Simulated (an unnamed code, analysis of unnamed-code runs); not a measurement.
# V_Al (0) in a 56-atom cell of Al2HgS4 (Fd-3m)

Wanted: the geometry of V_Al at charge 0 in Al2HgS4 (Fd-3m), and the states that it brings. We take a cell of 56 host atoms with 1 Al taken out.

Program: the unnamed code. Level of theory: plane-wave PAW DFT, LDA; relaxation and single points of a defect supercell. Results are calculated unless marked as measured.

In doubt: warnings of the run leave room for a lower electronic state, so energies may not be the lowest and differences between runs may mislead.

**1. Set-up**

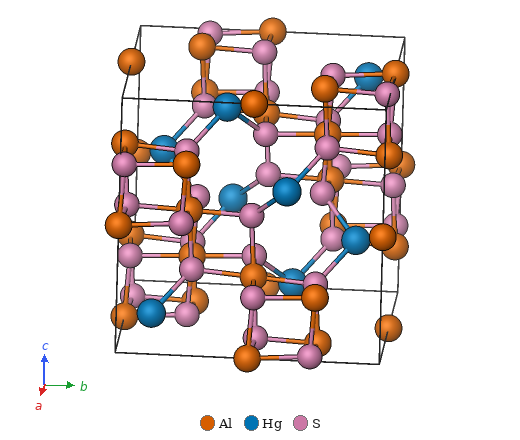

Start, viewed slightly off an axis; aluminium orange, mercury blue, sulfur pink. Bonds to atoms that aren't drawn are left out. Some periodic images of atoms are drawn too.

The cell holds 55 atoms: 15 Al, 8 Hg and 32 S. Cell: a = 10.184 Å, b = 10.184 Å, c = 10.184 Å, α = 90.0°, β = 90.0°, γ = 90.0°. It derives from Al2HgS4 (space group Fd-3m). Nearest the centre at fractional (0.125, 0.375, 0.375): S28 at 2.41 Å, S33 at 2.41 Å, S48 at 2.41 Å, S44 at 2.41 Å, S52 at 2.41 Å, S38 at 2.41 Å, Al4 at 3.60 Å, Al8 at 3.60 Å.

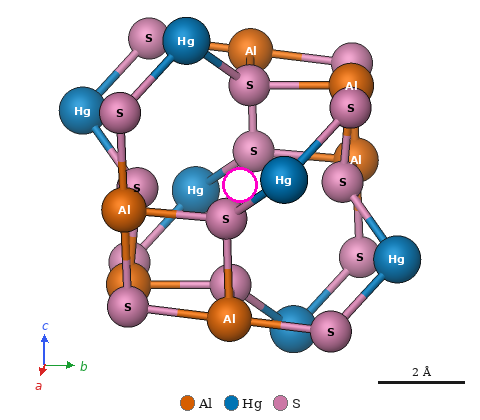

The atoms within 5 Å of the centre. A ring marks the centre wherever it is empty.

Screening for the image-charge correction: ε∞ = 7.67, ε0 = 13.09, computed on the host (DFPT, PBEsol, on the LDA cell), and a cell off the functional's own equilibrium shifts the ionic part.

The cell's shortest repeat is 10.2 Å.

The run is spin-polarised, with the moment locked to 1 μB.

**2. Relaxation, LDA**

Each atom starts 0.05 Å or so off its site in a random direction: a symmetric start keeps its symmetry, and would miss off-centre moves and Jahn–Teller distortions. Forces are taken at the zone centre alone. The electron count is odd, so at least one spin is unpaired; this run locks the moment at 1 μB.

File q0_M1.relax_smeared/input.yaml:

```yaml
crystal:
  lattice:
    - [10.18363345, 0.0, 0.0]
    - [0.0, 10.18363345, 0.0]
    - [0.0, 0.0, 10.18363345]
  atoms:
    - { symbol: Al, position: [0.125, 0.875, 0.875] }
    - { symbol: Al, position: [0.625, 0.375, 0.875] }
    - { symbol: Al, position: [0.625, 0.875, 0.375] }
    - { symbol: Al, position: [0.375, 0.125, 0.375] }
    - { symbol: Al, position: [0.375, 0.625, 0.875] }
    - { symbol: Al, position: [0.875, 0.125, 0.875] }
    - { symbol: Al, position: [0.875, 0.625, 0.375] }
    - { symbol: Al, position: [0.375, 0.375, 0.125] }
    - { symbol: Al, position: [0.375, 0.875, 0.625] }
    - { symbol: Al, position: [0.875, 0.375, 0.625] }
    - { symbol: Al, position: [0.875, 0.875, 0.125] }
    - { symbol: Al, position: [0.125, 0.125, 0.125] }
    - { symbol: Al, position: [0.125, 0.625, 0.625] }
    - { symbol: Al, position: [0.625, 0.125, 0.625] }
    - { symbol: Al, position: [0.625, 0.625, 0.125] }
    - { symbol: Hg, position: [0.25, 0.25, 0.75] }
    - { symbol: Hg, position: [0.25, 0.75, 0.25] }
    - { symbol: Hg, position: [0.75, 0.25, 0.25] }
    - { symbol: Hg, position: [0.75, 0.75, 0.75] }
    - { symbol: Hg, position: [0.0, 0.0, 0.5] }
    - { symbol: Hg, position: [0.0, 0.5, 0.0] }
    - { symbol: Hg, position: [0.5, 0.0, 0.0] }
    - { symbol: Hg, position: [0.5, 0.5, 0.5] }
    - { symbol: S, position: [0.38955466, 0.11044534, 0.61044534] }
    - { symbol: S, position: [0.38955466, 0.61044534, 0.11044534] }
    - { symbol: S, position: [0.88955466, 0.11044534, 0.11044534] }
    - { symbol: S, position: [0.88955466, 0.61044534, 0.61044534] }
    - { symbol: S, position: [0.11044534, 0.38955466, 0.61044534] }
    - { symbol: S, position: [0.11044534, 0.88955466, 0.11044534] }
    - { symbol: S, position: [0.61044534, 0.38955466, 0.11044534] }
    - { symbol: S, position: [0.61044534, 0.88955466, 0.61044534] }
    - { symbol: S, position: [0.11044534, 0.11044534, 0.88955466] }
    - { symbol: S, position: [0.11044534, 0.61044534, 0.38955466] }
    - { symbol: S, position: [0.61044534, 0.11044534, 0.38955466] }
    - { symbol: S, position: [0.61044534, 0.61044534, 0.88955466] }
    - { symbol: S, position: [0.38955466, 0.38955466, 0.88955466] }
    - { symbol: S, position: [0.38955466, 0.88955466, 0.38955466] }
    - { symbol: S, position: [0.88955466, 0.38955466, 0.38955466] }
    - { symbol: S, position: [0.88955466, 0.88955466, 0.88955466] }
    - { symbol: S, position: [0.36044534, 0.13955466, 0.13955466] }
    - { symbol: S, position: [0.36044534, 0.63955466, 0.63955466] }
    - { symbol: S, position: [0.86044534, 0.13955466, 0.63955466] }
    - { symbol: S, position: [0.86044534, 0.63955466, 0.13955466] }
    - { symbol: S, position: [0.13955466, 0.36044534, 0.13955466] }
    - { symbol: S, position: [0.13955466, 0.86044534, 0.63955466] }
    - { symbol: S, position: [0.63955466, 0.36044534, 0.63955466] }
    - { symbol: S, position: [0.63955466, 0.86044534, 0.13955466] }
    - { symbol: S, position: [0.13955466, 0.13955466, 0.36044534] }
    - { symbol: S, position: [0.13955466, 0.63955466, 0.86044534] }
    - { symbol: S, position: [0.63955466, 0.13955466, 0.86044534] }
    - { symbol: S, position: [0.63955466, 0.63955466, 0.36044534] }
    - { symbol: S, position: [0.36044534, 0.36044534, 0.36044534] }
    - { symbol: S, position: [0.36044534, 0.86044534, 0.86044534] }
    - { symbol: S, position: [0.86044534, 0.36044534, 0.86044534] }
    - { symbol: S, position: [0.86044534, 0.86044534, 0.36044534] }
  host:
    repeats: [1, 1, 1]
    atoms:
      - { symbol: Al, position: [0.125, 0.375, 0.375] }
      - { symbol: Al, position: [0.125, 0.875, 0.875] }
      # ... 54 more atoms of the perfect host
basis:
  ecutwfc: 420
  xc_grid: 2
hamiltonian:
  xc: lda
kpoints:
  mp_grid: { grid: [1, 1, 1] }
magnetization:
  spin_polarized: true
  initial_magnetization: 1
  spin_locking: { lock_magnetization: hard }
scf:
  occupations: { method: fermi_dirac, width: 0.01 }
  max_iter: 60
output:
  forces: true
  charged_corrections:
    epsilon: 7.67
    static_epsilon: 13.09
    defect_position: [0.125, 0.375, 0.375]
relax:
  f_tol: 0.01
  max_steps: 80
  random_displacement: { amplitude: 0.05, seed: 1846 }
checkpoint:
  write: "../q0_M1.relax_smeared.run"
  compress: false
  write_wavefunctions: true
  write_every: 100000
```

Launch:

```sh
$ dft run input.yaml --threads 4 --pin off --max-ram 7536MiB --backend cpu --events-out ev --progress --plain --runs-dir out
```

Numbers of over 12 decimals in the logs are rounded to 6 here.

Output:

```text
[... repeated set-up lines and file paths are left out, and long positions are rounded to six places ...]
Engine: dft, aarch64-unknown-linux-gnu
Pseudopotentials: kind: paw
Pseudopotential: Al, paw, valence charge 3, recommended cutoff 420 eV (normal), Al.paw
Pseudopotential: Hg, paw, valence charge 20, recommended cutoff 420 eV (normal), Hg.paw
Pseudopotential: S, paw, valence charge 6, recommended cutoff 420 eV (normal), S.paw
Functional definition: SPW92
  exchange = slater_x
  correlation = pw_c
Crystal: 55 atoms, lattice volume = 1056.108 Å³
Basis set: ecut = 420 eV, 20479 PW (Γ), exchange–correlation on 144×144×144 points (8 copies of the dense FFT grid, shifted against one another)
Bands: 254, of which v1, the nominal top of the filled ones, is band 199 counted from 1 (198 counted from 0)
Symmetry: 1 space group operations
k-points: 1
Non-local potential: Al, projectors of the file, l = 0: 2, l = 1: 2, l = 2: 1
Non-local potential: Hg, projectors of the file, l = 0: 3, l = 1: 2, l = 2: 2, l = 3: 1
Non-local potential: S, projectors of the file, l = 0: 2, l = 1: 2, l = 2: 2
PAW form: soft (Blöchl's): semilocal exchange-correlation on the pseudo side does not see the compensation charge
PAW frozen core: Al, regenerated for the run's functional, and the local potential with it (the file was generated under x = pbe(κ = 0.804, μ = 0.219515), c = pbe(β = 0.066725))
PAW frozen core: Hg, regenerated for the run's functional, and the local potential with it (the file was generated under x = pbe(κ = 0.804, μ = 0.219515), c = pbe(β = 0.066725))
PAW frozen core: S, regenerated for the run's functional, and the local potential with it (the file was generated under x = pbe(κ = 0.804, μ = 0.219515), c = pbe(β = 0.066725))
PAW one-centre angular grid: Al, 110 points (default); XC on 64 Gauss nodes
PAW one-centre angular grid: Hg, 590 points (default); XC on 64 Gauss nodes
PAW one-centre angular grid: S, 110 points (default); XC on 64 Gauss nodes
Initial density: superposition of atomic densities (chi_scale 0.1, normalization cell, long waves kept (reshape's long-wave potential 0.13 eV rms))
Starting moments: Σ|m| = 1 μB on 55 of 55 sites
Initial wavefunctions: pseudopotential atomic-orbital guess
Functional: x = slater, c = lda
SCF iter   1: F=—  HF=-143768.042792 eV  |F-HF|=—  |Δ(HF+E_count)|=         —  Δρ=3.32e-2 (↑3.26e-2 ↓3.32e-2)  dr2=1.17e2  dr2_m=1.12e-2  M=1.000 μB ∫|m|=1.003 μB  β_m=0.30  ethr=3.10e-3  ⟨swp⟩=7.0  Hψ=2258  notcnv=0  defer=56
preconditioner: auto → Kerker (q_TF=auto, 2.318 Å⁻¹)  [metal: Δε(μ)=0.014 eV  Ē_g=9.786 eV  σ=0.010 eV  W_gap=0.33  n_scr=250 (ndim 8)  ℏωp=20.9 eV  f_vac=0.000  D(μ)=46.06/eV (n_scr^D=388)]
spin=Collinear: Kerker preconditioning applied to the charge; magnetization (m = ρ↑ − ρ↓) channel mixes plain (no charge-response kernel on spin).
SCF iter   2: F=—  HF=-143753.187193 eV  |F-HF|=—  |Δ(HF+E_count)|=    1.49e1  Δρ=2.06e-2 (↑2.06e-2 ↓2.05e-2)  dr2=5.39e1  dr2_m=6.10e-3  M=1.000 μB ∫|m|=1.006 μB  β_m=0.54  ethr=3.10e-3  ⟨swp⟩=3.0  Hψ=834  notcnv=0  defer=96
SCF iter   3: F=—  HF=-143740.452648 eV  |F-HF|=—  |Δ(HF+E_count)|=    1.27e1  Δρ=8.65e-3 (↑7.12e-3 ↓8.65e-3)  dr2=9.04e0  dr2_m=2.64e-2  M=1.000 μB ∫|m|=1.039 μB  β_m=0.64  ethr=3.10e-3  ⟨swp⟩=3.0  Hψ=882  notcnv=0  defer=96
SCF iter   4: F=—  HF=-143739.723796 eV  |F-HF|=—  |Δ(HF+E_count)|=   7.29e-1  Δρ=9.75e-3 (↑6.04e-3 ↓9.75e-3)  dr2=7.07e0  dr2_m=5.92e-2  M=1.000 μB ∫|m|=1.063 μB  β_m=0.55  ethr=2.28e-3  ⟨swp⟩=3.0  Hψ=658  notcnv=0  defer=96
SCF iter   5: F=—  HF=-143738.903018 eV  |F-HF|=—  |Δ(HF+E_count)|=   8.21e-1  Δρ=5.69e-3 (↑3.71e-3 ↓5.69e-3)  dr2=2.04e0  dr2_m=2.27e-2  M=1.000 μB ∫|m|=1.133 μB  β_m=0.72  ethr=1.78e-3  ⟨swp⟩=2.0  Hψ=420  notcnv=0  defer=96
SCF iter   6: F=—  HF=-143738.853381 eV  |F-HF|=—  |Δ(HF+E_count)|=   4.96e-2  Δρ=5.61e-3 (↑5.10e-3 ↓5.61e-3)  dr2=2.91e0  dr2_m=1.74e-2  M=1.000 μB ∫|m|=1.125 μB  β_m=0.61  ethr=5.14e-4  ⟨swp⟩=2.0  Hψ=608  notcnv=0  defer=96
SCF iter   7: F=—  HF=-143738.710279 eV  |F-HF|=—  |Δ(HF+E_count)|=   1.43e-1  Δρ=4.07e-3 (↑3.84e-3 ↓4.07e-3)  dr2=1.62e0  dr2_m=1.30e-2  M=1.000 μB ∫|m|=1.313 μB  β_m=0.54  ethr=5.14e-4  ⟨swp⟩=2.0  Hψ=415  notcnv=0  defer=96
SCF iter   8: F=—  HF=-143738.684980 eV  |F-HF|=—  |Δ(HF+E_count)|=   2.53e-2  Δρ=3.05e-3 (↑1.57e-3 ↓3.05e-3)  dr2=5.23e-1  dr2_m=1.15e-2  M=1.000 μB ∫|m|=1.425 μB  β_m=0.47  ethr=4.09e-4  ⟨swp⟩=1.5  Hψ=413  notcnv=0  defer=96
SCF iter   9: F=—  HF=-143738.675099 eV  |F-HF|=—  |Δ(HF+E_count)|=   9.88e-3  Δρ=1.87e-3 (↑1.50e-3 ↓1.87e-3)  dr2=2.47e-1  dr2_m=8.98e-3  M=1.000 μB ∫|m|=1.614 μB  β_m=0.58  ethr=1.32e-4  ⟨swp⟩=1.0  Hψ=412  notcnv=0  defer=96
SCF iter  10: F=—  HF=-143738.673348 eV  |F-HF|=—  |Δ(HF+E_count)|=   1.75e-3  Δρ=1.71e-3 (↑1.28e-3 ↓1.71e-3)  dr2=7.20e-2  dr2_m=1.39e-2  M=1.000 μB ∫|m|=1.889 μB  β_m=0.55  ethr=6.22e-5  ⟨swp⟩=2.0  Hψ=450  notcnv=0  defer=96
SCF iter  11: F=—  HF=-143738.682109 eV  |F-HF|=—  |Δ(HF+E_count)|=   8.76e-3  Δρ=2.06e-3 (↑2.06e-3 ↓1.26e-3)  dr2=1.73e-1  dr2_m=1.34e-2  M=1.000 μB ∫|m|=2.061 μB  β_m=0.42  ethr=1.81e-5  ⟨swp⟩=2.0  Hψ=562  notcnv=0  defer=96
SCF iter  12: F=—  HF=-143738.688792 eV  |F-HF|=—  |Δ(HF+E_count)|=   6.68e-3  Δρ=1.50e-3 (↑1.50e-3 ↓1.49e-3)  dr2=1.28e-1  dr2_m=1.03e-2  M=1.000 μB ∫|m|=2.152 μB  β_m=0.63  ethr=1.81e-5  ⟨swp⟩=2.0  Hψ=692  notcnv=0  defer=96
SCF iter  13: F=—  HF=-143738.687408 eV  |F-HF|=—  |Δ(HF+E_count)|=   1.38e-3  Δρ=1.13e-3 (↑1.03e-3 ↓1.13e-3)  dr2=6.88e-2  dr2_m=5.53e-3  M=1.000 μB ∫|m|=2.148 μB  β_m=0.58  ethr=1.81e-5  ⟨swp⟩=2.0  Hψ=639  notcnv=0  defer=96
SCF iter  14: F=—  HF=-143738.686587 eV  |F-HF|=—  |Δ(HF+E_count)|=   8.20e-4  Δρ=9.24e-4 (↑9.24e-4 ↓7.36e-4)  dr2=3.95e-2  dr2_m=3.74e-3  M=1.000 μB ∫|m|=2.160 μB  β_m=0.53  ethr=1.73e-5  ⟨swp⟩=1.5  Hψ=503  notcnv=0  defer=96
SCF iter  15: F=—  HF=-143738.691297 eV  |F-HF|=—  |Δ(HF+E_count)|=   4.71e-3  Δρ=1.38e-3 (↑6.86e-4 ↓1.38e-3)  dr2=4.94e-2  dr2_m=7.31e-3  M=1.000 μB ∫|m|=2.199 μB  β_m=0.49  ethr=9.95e-6  ⟨swp⟩=2.0  Hψ=699  notcnv=0  defer=96
SCF iter  16: F=—  HF=-143738.693031 eV  |F-HF|=—  |Δ(HF+E_count)|=   1.73e-3  Δρ=9.45e-4 (↑5.42e-4 ↓9.45e-4)  dr2=2.08e-2  dr2_m=4.14e-3  M=1.000 μB ∫|m|=2.148 μB  β_m=0.73  ethr=9.95e-6  ⟨swp⟩=2.0  Hψ=560  notcnv=0  defer=96
SCF iter  17: F=-143738.624103 eV  HF=-143738.703358 eV  |F-HF|=7.93e-2  |Δ(HF+E_count)|=   1.03e-2  Δρ=1.35e-3 (↑5.45e-4 ↓1.35e-3)  dr2=9.21e-2  dr2_m=3.12e-3  M=1.000 μB ∫|m|=2.231 μB  β_m=0.42  ethr=5.25e-6  ⟨swp⟩=2.0  Hψ=750  notcnv=0  defer=96  recentre
[...]
relax step  21: F+E_penalty+E_count = -143739.39662635 eV  Δ(F+E_penalty+E_count) = -2.306e-3 eV  max|allowed force component| = 2.687e-2 eV/Å  Δτ_max = 0.0375 Å  (15 SCF iters, accepted)
relax step  22: F+E_penalty+E_count = -143739.39757354 eV  Δ(F+E_penalty+E_count) = -9.472e-4 eV  max|allowed force component| = 1.436e-2 eV/Å  Δτ_max = 0.0154 Å  (11 SCF iters, dr2 threshold 1.08e-7 eV, accepted)
SCF iter   1: F=—  HF=-143739.397387 eV  |F-HF|=—  |Δ(HF+E_count)|=         —  Δρ=4.23e-4 (↑2.50e-4 ↓4.23e-4)  dr2=5.34e-3  dr2_m=4.53e-4  M=1.000 μB ∫|m|=2.155 μB  β_m=0.30  ethr=1.32e-5  ⟨swp⟩=6.0  Hψ=1499  notcnv=0  defer=96
SCF iter   2: F=—  HF=-143739.396998 eV  |F-HF|=—  |Δ(HF+E_count)|=   3.89e-4  Δρ=2.28e-4 (↑1.61e-4 ↓2.28e-4)  dr2=1.65e-3  dr2_m=1.20e-4  M=1.000 μB ∫|m|=2.161 μB  β_m=0.31  ethr=1.34e-6  ⟨swp⟩=1.5  Hψ=588  notcnv=0  defer=96
SCF iter   3: F=—  HF=-143739.396859 eV  |F-HF|=—  |Δ(HF+E_count)|=   1.40e-4  Δρ=2.09e-4 (↑1.13e-4 ↓2.09e-4)  dr2=1.14e-3  dr2_m=1.19e-4  M=1.000 μB ∫|m|=2.160 μB  β_m=0.34  ethr=4.15e-7  ⟨swp⟩=2.0  Hψ=450  notcnv=0  defer=96
SCF iter   4: F=—  HF=-143739.396823 eV  |F-HF|=—  |Δ(HF+E_count)|=   3.55e-5  Δρ=1.26e-4 (↑6.53e-5 ↓1.26e-4)  dr2=5.75e-4  dr2_m=3.94e-5  M=1.000 μB ∫|m|=2.162 μB  β_m=0.30  ethr=2.88e-7  ⟨swp⟩=2.0  Hψ=576  notcnv=0  defer=96
SCF iter   5: F=—  HF=-143739.396781 eV  |F-HF|=—  |Δ(HF+E_count)|=   4.24e-5  Δρ=3.32e-5 (↑2.98e-5 ↓3.32e-5)  dr2=2.31e-5  dr2_m=4.45e-6  M=1.000 μB ∫|m|=2.161 μB  β_m=0.44  ethr=1.45e-7  ⟨swp⟩=1.5  Hψ=414  notcnv=0  defer=96
SCF iter   6: F=—  HF=-143739.397846 eV  |F-HF|=—  |Δ(HF+E_count)|=   1.07e-3  Δρ=1.65e-5 (↑1.24e-5 ↓1.65e-5)  dr2=5.94e-6  dr2_m=1.19e-6  M=1.000 μB ∫|m|=2.161 μB  β_m=0.50  ethr=5.81e-9  ⟨swp⟩=2.0  Hψ=710  notcnv=0  defer=96
SCF iter   7: F=—  HF=-143739.397846 eV  |F-HF|=—  |Δ(HF+E_count)|=   3.46e-7  Δρ=6.89e-6 (↑5.05e-6 ↓6.89e-6)  dr2=1.24e-6  dr2_m=2.19e-7  M=1.000 μB ∫|m|=2.161 μB  β_m=0.53  ethr=1.50e-9  ⟨swp⟩=2.5  Hψ=710  notcnv=0  defer=96
SCF iter   8: F=—  HF=-143739.397846 eV  |F-HF|=—  |Δ(HF+E_count)|=   1.14e-7  Δρ=4.65e-6 (↑3.27e-6 ↓4.65e-6)  dr2=5.87e-7  dr2_m=8.30e-8  M=1.000 μB ∫|m|=2.161 μB  β_m=0.53  ethr=3.12e-10  ⟨swp⟩=2.0  Hψ=709  notcnv=0  defer=96
iter 9 did not close the SCF: its close was put off for a magnetic moment that had not settled (scf_convergence_deferred on its scf_iter line)
SCF iter   9: F=-143739.397846 eV  HF=-143739.397846 eV  |F-HF|=9.31e-9  |Δ(HF+E_count)|=   1.29e-8  Δρ=1.71e-6 (↑1.66e-6 ↓1.71e-6)  dr2=5.16e-8  dr2_m=1.83e-8  M=1.000 μB ∫|m|=2.161 μB  β_m=0.68  ethr=2.52e-11  ⟨swp⟩=2.0  Hψ=1294  notcnv=0
iter 10 did not close the SCF: its close was put off for a magnetic moment that had not settled (scf_convergence_deferred on its scf_iter line)
SCF iter  10: F=-143739.397846 eV  HF=-143739.397846 eV  |F-HF|=5.88e-9  |Δ(HF+E_count)|=   1.91e-8  Δρ=6.06e-7 (↑4.45e-7 ↓6.06e-7)  dr2=9.97e-9  dr2_m=1.69e-9  M=1.000 μB ∫|m|=2.161 μB  β_m=0.70  ethr=1.30e-11  ⟨swp⟩=1.0  Hψ=1253  notcnv=0
SCF iter  11: F=-143739.397846 eV  HF=-143739.397846 eV  |F-HF|=1.34e-9  |Δ(HF+E_count)|=   1.11e-9  Δρ=1.92e-7 (↑1.58e-7 ↓1.92e-7)  dr2=1.84e-9  dr2_m=1.16e-10  M=1.000 μB ∫|m|=2.161 μB  ethr=2.51e-12  ⟨swp⟩=1.0  Hψ=1249  notcnv=0
SCF 23 converged in 11 iterations: F = -143739.397846 eV  dr2 = 1.84e-9
relax step  23: F+E_penalty+E_count = -143739.39784640 eV  Δ(F+E_penalty+E_count) = -2.729e-4 eV  max|allowed force component| = 8.118e-3 eV/Å  Δτ_max = 0.0143 Å  (11 SCF iters, accepted)
NSCF: frozen V_eff on 1 k-points
the band table was solved once a step of the walk had ended and its energy, with any forces and stress, was formed, with the checks that follow a solve (2106 applications of the Hamiltonian). They found nothing against the state; [...]
SCF converged after 11 iterations
Stability checked in part: among states of this total moment the steps that led to this state did not find it unstable. No probe was made; neither looks for a lower state of another moment (fixed_total_moment; see scf.lower_state_search)
Magnetization: 1.0000 μB (199.0000 up, 198.0000 down)
Absolute magnetization: 2.1630 μB (∫|ρ↑−ρ↓|, with the PAW one-centre terms)
Spin contamination: 0.7079 ħ² per cell (⟨S²⟩ above its minimum at these occupations)
Per-site moments (μB) at R_I (Å): [(0.0013537, 0.983412), (0.00204628, 0.989796), (0.0012258, 0.982407), [... 52 left out ...]
Free energy (F): -143739.397846 eV
Harris-Foulkes:  -143739.397846 eV  (|F-HF|=1.34e-9)
Internal energy: -143739.389193 eV  (E = F + TS)
E sigma→0 (E₀):  -143739.393519 eV
Entropy (-TS):   -0.008654 eV (-0.157 meV/atom)
Fermi energy:    7.263082 (↑ 7.221012, ↓ 7.271842) eV
--- Per-component energies (eV) ---
  E_band       = -3870.918252
  E_kinetic    = 8677.177278
  E_local      = -34127.151012  (includes V_loc(G=0)·N_el)
  E_nonlocal   = 1728.965920
  E_hartree    = 14511.814595
  E_xc         = -5450.136347
  E_vxc        = -5381.150821  (∫ρ·V_xc dr)
  E_paw        = -102081.021222  (= ΣΔE_a)
  E_vpaw       = -3792.396066  (= ΣTr[D̂ρ^β])
  E_aug_tail   = 0.006874  (compensation charges beyond the density's cutoff)
  E_ewald      = -27009.392091
  E_core_change = 10.346811  (= ΣΔE_core)
  E_smearing   = -0.008654  (= −TS)
  E_closure    = -0.000000  (closes the sum)
  Σ components = -143739.397846   (vs F -143739.397846, Δ=0.00e0)
--- Forces (eV/Å), atoms counted from 1 ---
  atom   1  Al     0.00004165     0.00301854    -0.00168500
  atom   2  Al     0.00288786    -0.00045682    -0.00009038
  [... 1 atom left out ...]
  atom   4  Al    -0.00054818    -0.00320694     0.00448488
  [... 2 atoms left out ...]
  atom   7  Al     0.00325429    -0.00243330    -0.00423117
  atom   8  Al    -0.00210631     0.00399752    -0.00469340
  [... 1 atom left out ...]
  atom  10  Al     0.00139546    -0.00205287    -0.00079378
  [... 17 atoms left out ...]
  atom  28  S     -0.00266032     0.00386718    -0.00095882
  [... 4 atoms left out ...]
  atom  33  S      0.00067295    -0.00475530     0.00156915
  [... 4 atoms left out ...]
  atom  38  S      0.00130172     0.00384587     0.00257646
  [... 5 atoms left out ...]
  atom  44  S      0.00557387    -0.00335542     0.00430445
  [... 3 atoms left out ...]
  atom  48  S      0.00127074     0.00031678    -0.00121745
  [... 3 atoms left out ...]
  atom  52  S     -0.00171469    -0.00590594    -0.00229969
  [... 3 atoms left out ...]
  max |Σ_I F_I| component: 1.14e-5 eV/Å
--- Band table (eV) ---
  k-point 0 ↑: bands = ["-107.4268", "-107.4231", "-107.4223", "-107.4184", [... 246 left out ...] "13.8461", "13.8497", "13.8684", "13.8698"]
  k-point 0 ↓: bands = ["-107.4407", "-107.4209", "-107.4177", "-107.4108", [... 246 left out ...] "13.8547", "13.8568", "13.8773", "13.8815"]
--- Relaxed structure (23 steps of the walk, 19 accepted, 0 SCFs on fresh bases) ---
  F+E_penalty+E_count = -143739.39784640 eV   max|allowed force component| = 8.118e-3 eV/Å
  atoms:
    - { symbol: Al, position: [0.125428, 0.875458, 0.874847] }
    - { symbol: Al, position: [0.625383, 0.375571, 0.875087] }
    [... 1 atom left out ...]
    - { symbol: Al, position: [0.375905, 0.128226, 0.374922] }
    [... 2 atoms left out ...]
    - { symbol: Al, position: [0.875336, 0.623798, 0.375078] }
    - { symbol: Al, position: [0.373628, 0.375192, 0.127240] }
    [... 1 atom left out ...]
    - { symbol: Al, position: [0.876634, 0.376682, 0.623762] }
    [... 17 atoms left out ...]
    - { symbol: S, position: [0.106901, 0.391125, 0.607938] }
    [... 4 atoms left out ...]
    - { symbol: S, position: [0.104596, 0.627707, 0.395406] }
    [... 4 atoms left out ...]
    - { symbol: S, position: [0.892857, 0.391623, 0.393478] }
    [... 5 atoms left out ...]
    - { symbol: S, position: [0.143142, 0.359667, 0.141922] }
    [... 3 atoms left out ...]
    - { symbol: S, position: [0.146606, 0.121857, 0.353861] }
    [... 3 atoms left out ...]
    - { symbol: S, position: [0.356597, 0.360082, 0.357422] }
    [... 3 atoms left out ...]
```

The job ended after 6 min (4 threads of Arm Neoverse V2, shared host; peak memory 1.9 GiB).

[end of part 1 of 2]

[Logs are printed without paths, hosts, clocks, repeated set-up lines and the standing remarks that a program may print on its own settings, such as how far it seeks lower states.]

[Hosts, paths, dates, database ids (printed as entryN), source tags and the programs' standing remarks are cut or masked in the printed files.]

[A defect's name tells the site on which it was built; relaxed atoms can leave that site.]

[For some hosts the program warned that the k-mesh of the response run may be too coarse for force constants and the static dielectric constant; such warnings are not shown here.]
